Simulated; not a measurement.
**Run report: SnBr$_{2}$, molecular dynamics**

System: SnBr$_{2}$.
Method: RKS BLYP-d4/def2-SVP.

The geometry comes from this level: PBE0-D4/def2-TZVP. Figures and captions count atoms from 1; the log counts them from 0 in places.

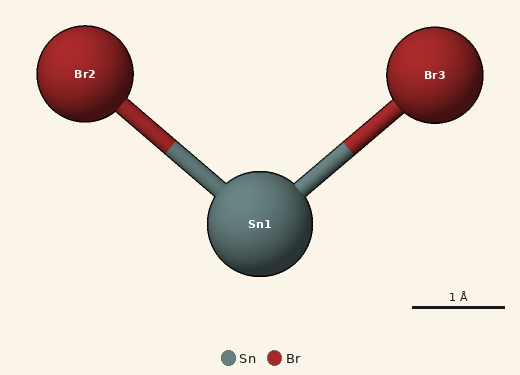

*The structure as given in the input (ball-and-stick view, seen on its broad side; atoms are numbered from 1 in the order of the input). Sticks mark near contacts.*

Bond lengths as drawn: Br–Sn 2.52 Å.

Input:
```yaml
crystal:
  periodic: [false, false, false]
  atoms:
    - {symbol: Sn, position_ang: [0.004993, -0.007059, -1.088981]}
    - {symbol: Br, position_ang: [1.913398, -0.018619, 0.553413]}
    - {symbol: Br, position_ang: [-1.918381, 0.025678, 0.535568]}
basis:
  gaussian: {orbitals: def2-SVP}
hamiltonian: {xc: {name: BLYP}, dispersion: d4}
md: {timestep: 1 fs, n_steps: 15, ensemble: nvt_nose_hoover, temperature: 700, initial_velocities: maxwell_boltzmann, seed: 97}
scf: {omitted_lower_state_checks: [starts]}
```

Hardware: 4 threads of Arm Neoverse V2, 23 GiB of memory available, shared host.

Run as:
```bash
dft run in.yaml --threads 4 --pin off --events-out ev --progress --plain --max-ram 3916MiB
```

Log:
```
Functional definition: BLYP
  name "BLYP"
  cite "Becke, Phys. Rev. A 38, 3098 (1988) doi:10.1103/PhysRevA.38.3098"
  cite "Lee, Yang & Parr, Phys. Rev. B 37, 785 (1988) doi:10.1103/PhysRevB.37.785"
  parameter beta = 0.0042
  parameter a = 0.04918
  parameter b = 0.132
  parameter c = 0.2533
  parameter d = 0.349
  exchange = b88_x(beta = beta)
  correlation = lyp_c(a = a, b = b, c = c, d = d)
these checks for a lower state are left out or cut short: starts
981 factors; their error is unknown
mean field evaluation 1: about -145909.3406 eV, gradient 1.8e1 eV
mean field evaluation 2: about -145902.9125 eV, gradient 4.5e1 eV
mean field evaluation 4: about -145910.4009 eV, gradient 1.1e0 eV
mean field evaluation 8: about -145910.2984 eV, gradient 1.7e-2 eV
mean field -145910.29836269 eV, -5362.1045632763 hartree, gradient 5.1e-5 eV, S^2 0.000000; 0 other end points of the search recorded, 0 dependent functions left out
the calculation of the forces begins
reference -145910.29866717 eV, -5362.1045744659 hartree; 46, 46 occupied and 44, 44 virtual orbitals, 981 factors
md step     0: t =     0.00 fs  T =   700.0 K  F+E_penalty+E_count = -145910.54359472 eV  E_kin = 0.090482 eV  conserved = -145910.45311272 eV  (22 SCF iters)
these checks for a lower state are left out or cut short: starts, cluster_reference, orbital_swaps, neighbouring_geometries, increment
981 factors; their error is unknown
mean field evaluation 16: about -145910.4017 eV, gradient 1.3e-4 eV
mean field -145910.29542702 eV, -5362.1044553924 hartree, gradient 4.2e-5 eV, S^2 0.000000; 0 other end points of the search recorded, 0 dependent functions left out
[... from here on the field's lines of each further geometry are left out, up to the last ...]
md step     1: t =     1.00 fs  T =   676.8 K  F+E_penalty+E_count = -145910.54059607 eV  E_kin = 0.087485 eV  conserved = -145910.45311088 eV  (27 SCF iters)
md step     2: t =     2.00 fs  T =   653.9 K  F+E_penalty+E_count = -145910.53762934 eV  E_kin = 0.084521 eV  conserved = -145910.45310902 eV  (27 SCF iters)
md step     3: t =     3.00 fs  T =   631.4 K  F+E_penalty+E_count = -145910.53472491 eV  E_kin = 0.081620 eV  conserved = -145910.45310717 eV  (27 SCF iters)
md step     4: t =     4.00 fs  T =   609.7 K  F+E_penalty+E_count = -145910.53191296 eV  E_kin = 0.078813 eV  conserved = -145910.45310534 eV  (27 SCF iters)
md step     5: t =     5.00 fs  T =   589.0 K  F+E_penalty+E_count = -145910.52922325 eV  E_kin = 0.076130 eV  conserved = -145910.45310357 eV  (27 SCF iters)
md step     6: t =     6.00 fs  T =   569.4 K  F+E_penalty+E_count = -145910.52668462 eV  E_kin = 0.073601 eV  conserved = -145910.45310177 eV  (27 SCF iters)
md step     7: t =     7.00 fs  T =   551.2 K  F+E_penalty+E_count = -145910.52432508 eV  E_kin = 0.071253 eV  conserved = -145910.45310012 eV  (27 SCF iters)
md step     8: t =     8.00 fs  T =   534.7 K  F+E_penalty+E_count = -145910.52217101 eV  E_kin = 0.069113 eV  conserved = -145910.45309859 eV  (27 SCF iters)
md step     9: t =     9.00 fs  T =   519.9 K  F+E_penalty+E_count = -145910.52024709 eV  E_kin = 0.067205 eV  conserved = -145910.45309718 eV  (28 SCF iters)
md step    10: t =    10.00 fs  T =   507.1 K  F+E_penalty+E_count = -145910.51857602 eV  E_kin = 0.065554 eV  conserved = -145910.45309591 eV  (27 SCF iters)
md step    11: t =    11.00 fs  T =   496.5 K  F+E_penalty+E_count = -145910.51717814 eV  E_kin = 0.064179 eV  conserved = -145910.45309481 eV  (27 SCF iters)
md step    12: t =    12.00 fs  T =   488.1 K  F+E_penalty+E_count = -145910.51607120 eV  E_kin = 0.063098 eV  conserved = -145910.45309385 eV  (28 SCF iters)
md step    13: t =    13.00 fs  T =   482.2 K  F+E_penalty+E_count = -145910.51527017 eV  E_kin = 0.062326 eV  conserved = -145910.45309311 eV  (27 SCF iters)
md step    14: t =    14.00 fs  T =   478.7 K  F+E_penalty+E_count = -145910.51478690 eV  E_kin = 0.061875 eV  conserved = -145910.45309257 eV  (27 SCF iters)
the calculation of the forces begins
reference -145910.27156958 eV, -5362.1035786480 hartree; 46, 46 occupied and 44, 44 virtual orbitals, 981 factors
these checks for a lower state are left out or cut short: starts
981 factors; their error is unknown
mean field -145910.27126543 eV, -5362.1035674705 hartree, gradient 4.4e-5 eV, S^2 0.000000; 0 other end points of the search recorded, 0 dependent functions left out
the calculation of the forces begins
reference -145910.27156958 eV, -5362.1035786480 hartree; 46, 46 occupied and 44, 44 virtual orbitals, 981 factors
md step    15: t =    15.00 fs  T =   477.7 K  F+E_penalty+E_count = -145910.51463000 eV  E_kin = 0.061754 eV  conserved = -145910.45309225 eV  (12 SCF iters)
```

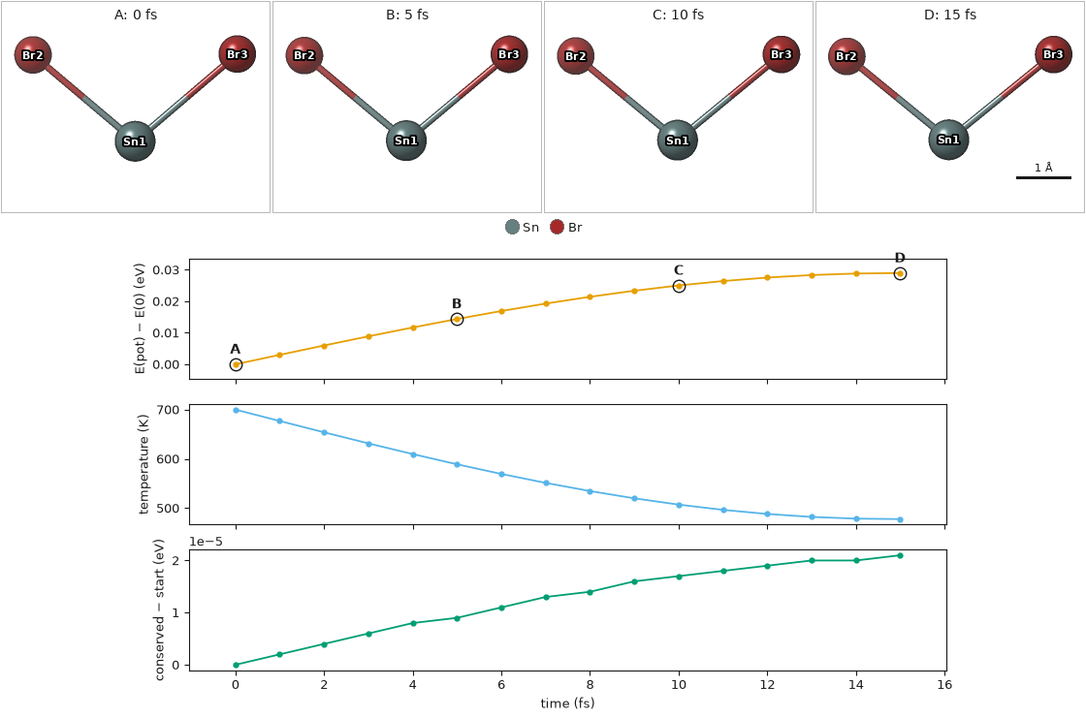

*Frames of the molecular dynamics (ball-and-stick, seen on its broad side) above the curves, on which the letters mark them.*

The trajectory kept here has 16 frames over 15 fs. The temperature starts at 700 K, ranges from 478 to 700 K and averages 498 K over the second half. The potential energy ends 0.029 eV above its first value. The conserved quantity stays within 2.1e-05 eV. After an unweighted best fit of the last frame on the first, the root-mean-square displacement is 0.03 Å.

```
Total energy: -145910.51493415 eV, -5362.1125221310 hartree
Atom 0 at     0.020076    -0.007058    -1.061681 Å, force    -0.470137    -0.002634    -1.257201 eV/Å
Atom 1 at     1.925146    -0.018947     0.523610 Å, force     0.975007    -0.005954     0.831596 eV/Å
Atom 2 at    -1.952537     0.026005     0.524813 Å, force    -0.504871     0.008588     0.425604 eV/Å
Dipole moment:     0.057669    -0.003937    -0.508454 e Å
Checks for a lower state left out: starts
```

Trajectory as extended XYZ (Å, eV, eV/Å), 16 frames, from step=0 to step=15:
```
3
Properties=species:S:1:pos:R:3:forces:R:3 step=0 time_fs=0.0 energy=-145910.54359 temperature=700.0
Sn    0.0050   -0.0071   -1.0890    0.0044  -0.0062  -0.9535
Br    1.9134   -0.0186    0.5534    0.6311  -0.0042   0.4797
Br   -1.9184    0.0257    0.5356   -0.6355   0.0104   0.4738
3
Properties=species:S:1:pos:R:3:forces:R:3 step=1 time_fs=1.0 energy=-145910.54060 temperature=676.8
Sn    0.0061   -0.0071   -1.0865   -0.0282  -0.0061  -0.9925
Br    1.9135   -0.0186    0.5509    0.6647  -0.0044   0.5134
Br   -1.9201    0.0257    0.5344   -0.6365   0.0105   0.4790
3
Properties=species:S:1:pos:R:3:forces:R:3 step=2 time_fs=2.0 energy=-145910.53763 temperature=653.9
Sn    0.0072   -0.0071   -1.0842   -0.0612  -0.0059  -1.0292
Br    1.9137   -0.0187    0.5484    0.6973  -0.0046   0.5462
Br   -1.9220    0.0257    0.5334   -0.6361   0.0105   0.4830
3
Properties=species:S:1:pos:R:3:forces:R:3 step=3 time_fs=3.0 energy=-145910.53473 temperature=631.4
Sn    0.0083   -0.0071   -1.0819   -0.0947  -0.0057  -1.0636
Br    1.9140   -0.0187    0.5460    0.7289  -0.0047   0.5779
Br   -1.9239    0.0257    0.5324   -0.6342   0.0105   0.4857
3
Properties=species:S:1:pos:R:3:forces:R:3 step=4 time_fs=4.0 energy=-145910.53191 temperature=609.7
Sn    0.0094   -0.0070   -1.0797   -0.1283  -0.0056  -1.0955
Br    1.9144   -0.0187    0.5437    0.7592  -0.0049   0.6083
Br   -1.9259    0.0257    0.5314   -0.6309   0.0104   0.4872
3
Properties=species:S:1:pos:R:3:forces:R:3 step=5 time_fs=5.0 energy=-145910.52922 temperature=589.0
Sn    0.0105   -0.0070   -1.0775   -0.1621  -0.0054  -1.1248
Br    1.9148   -0.0187    0.5414    0.7882  -0.0050   0.6375
Br   -1.9279    0.0258    0.5305   -0.6261   0.0104   0.4874
3
Properties=species:S:1:pos:R:3:forces:R:3 step=6 time_fs=6.0 energy=-145910.52668 temperature=569.4
Sn    0.0115   -0.0070   -1.0755   -0.1958  -0.0051  -1.1514
Br    1.9154   -0.0187    0.5393    0.8157  -0.0052   0.6651
Br   -1.9301    0.0258    0.5297   -0.6200   0.0103   0.4863
3
Properties=species:S:1:pos:R:3:forces:R:3 step=7 time_fs=7.0 energy=-145910.52433 temperature=551.2
Sn    0.0126   -0.0070   -1.0736   -0.2292  -0.0049  -1.1753
Br    1.9160   -0.0188    0.5372    0.8416  -0.0053   0.6912
Br   -1.9323    0.0258    0.5289   -0.6124   0.0102   0.4841
3
Properties=species:S:1:pos:R:3:forces:R:3 step=8 time_fs=8.0 energy=-145910.52217 temperature=534.7
Sn    0.0136   -0.0070   -1.0717   -0.2623  -0.0046  -1.1962
Br    1.9168   -0.0188    0.5352    0.8657  -0.0054   0.7156
Br   -1.9346    0.0258    0.5282   -0.6034   0.0101   0.4806
3
Properties=species:S:1:pos:R:3:forces:R:3 step=9 time_fs=9.0 energy=-145910.52025 temperature=519.9
Sn    0.0146   -0.0070   -1.0700   -0.2949  -0.0044  -1.2142
Br    1.9176   -0.0188    0.5332    0.8880  -0.0055   0.7383
Br   -1.9369    0.0258    0.5276   -0.5931   0.0099   0.4760
3
Properties=species:S:1:pos:R:3:forces:R:3 step=10 time_fs=10.0 energy=-145910.51858 temperature=507.1
Sn    0.0156   -0.0070   -1.0684   -0.3267  -0.0041  -1.2292
Br    1.9186   -0.0188    0.5314    0.9081  -0.0056   0.7590
Br   -1.9394    0.0259    0.5270   -0.5814   0.0098   0.4702
3
Properties=species:S:1:pos:R:3:forces:R:3 step=11 time_fs=11.0 energy=-145910.51718 temperature=496.5
Sn    0.0166   -0.0071   -1.0668   -0.3577  -0.0038  -1.2411
Br    1.9197   -0.0188    0.5296    0.9262  -0.0057   0.7778
Br   -1.9419    0.0259    0.5264   -0.5685   0.0096   0.4633
3
Properties=species:S:1:pos:R:3:forces:R:3 step=12 time_fs=12.0 energy=-145910.51607 temperature=488.1
Sn    0.0175   -0.0071   -1.0654   -0.3877  -0.0035  -1.2499
Br    1.9209   -0.0189    0.5280    0.9420  -0.0058   0.7945
Br   -1.9444    0.0259    0.5259   -0.5543   0.0094   0.4554
3
Properties=species:S:1:pos:R:3:forces:R:3 step=13 time_fs=13.0 energy=-145910.51527 temperature=482.2
Sn    0.0184   -0.0071   -1.0641   -0.4165  -0.0032  -1.2555
Br    1.9222   -0.0189    0.5264    0.9555  -0.0059   0.8091
Br   -1.9471    0.0259    0.5255   -0.5390   0.0091   0.4464
3
Properties=species:S:1:pos:R:3:forces:R:3 step=14 time_fs=14.0 energy=-145910.51479 temperature=478.7
Sn    0.0192   -0.0071   -1.0628   -0.4440  -0.0029  -1.2579
Br    1.9236   -0.0189    0.5250    0.9665  -0.0059   0.8215
Br   -1.9498    0.0260    0.5251   -0.5225   0.0089   0.4365
3
Properties=species:S:1:pos:R:3:forces:R:3 step=15 time_fs=15.0 energy=-145910.51463 temperature=477.7
Sn    0.0201   -0.0071   -1.0617   -0.4701  -0.0026  -1.2572
Br    1.9251   -0.0189    0.5236    0.9750  -0.0060   0.8316
Br   -1.9525    0.0260    0.5248   -0.5049   0.0086   0.4256
```

Results in brief:

```tsv
quantity	value
outcome	finished
mean temperature over the second half	498 K
trajectory	15 steps, 15 fs
ensemble	nvt_nose_hoover
temperature in the input	700 K
time step	1 fs
potential energy (last step)	−145910.5149 eV
mean-field energy (last step)	−145910.2716 eV
dispersion energy (last step)	−0.2434 eV
SCF solution under orbital rotations (last step)	stable
largest force (length of the vector) (last step)	1.342 eV/Å
dipole moment (last step)	2.46 D
wall time	9.5 s (CPU time 33 s)
peak memory	0.14 GiB
```

Remarks:

So short a trajectory is not equilibrated.
